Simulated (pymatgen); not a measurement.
# MnCoP seen with X-rays and with neutrons

MnCoP, orthorhombic, space group Pnma (No. 62); a = 5.960 Å, b = 3.490 Å and c = 6.717 Å. Both patterns were computed from this one structure by kinematic theory, for Mo Kα radiation (0.7107 Å) and neutrons of 2.41 Å (nuclear scattering alone). The axis Q = 4π sin θ/λ doesn’t depend on the wavelength, so lines of the same planes stand at the same place.

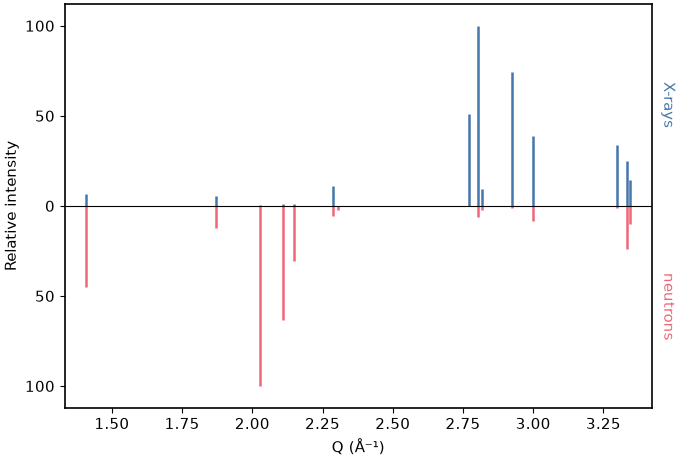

In the range that both cover, (112) (d = 2.242 Å) is the strongest line with X-rays and (011) (d = 3.097 Å) with neutrons. (011) goes from 1 % with X-rays to 100 % with neutrons. (112) goes from 100 % with X-rays to 6 % with neutrons. X-rays scatter from electrons, so Co with 27 of them outweighs P with 15, and the atoms' scattering falls off towards high Q. Neutrons scatter from nuclei, without such a fall-off, and with scattering lengths that have nothing to do with the number of electrons: 2.5 fm for Co, −3.7 fm for Mn and 5.1 fm for P. The negative sign of Mn means a phase opposite to that of the other nuclei. The X-ray pattern was computed with B factors of 0.9 to 1.0 Å², the neutron pattern with the atoms at rest. Both patterns are scaled to their strongest line in the range shown; lines under about 0.5 % are missing.

Wall times of the underlying runs (pymatgen, MnCoP), all on 1 thread of Arm Neoverse V2, shared host:

| run | wall time |
| --- | --- |
| X-ray powder pattern | 1.3 s |
| neutron powder pattern | 1.5 s |
